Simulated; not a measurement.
# CO₂: zone-centre modes as displacements

CO₂ in the tetragonal space group I4̄2d. The arrows show how the atoms move in one of the vibrations at the zone centre; half a period later all arrows turn round. Modes computed with r²SCAN by linear response, at the computed lattice constants.

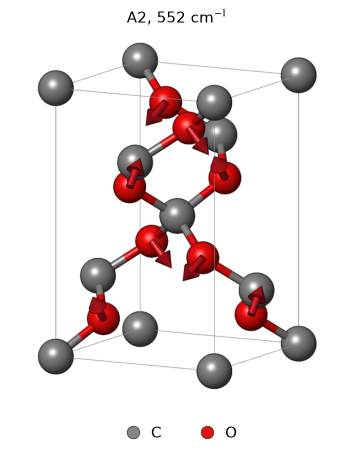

The A2 mode at 552 cm⁻¹: the C atoms stay at rest and the O atoms move.

Cost of the run (DFPT phonons, r2SCAN, CO2, 6 atoms, k-mesh 8×8×8, cutoff 500 eV): 1.9 min of wall time on 4 threads of Intel Xeon Platinum 8375C at 2.90GHz (Ice Lake), shared host.
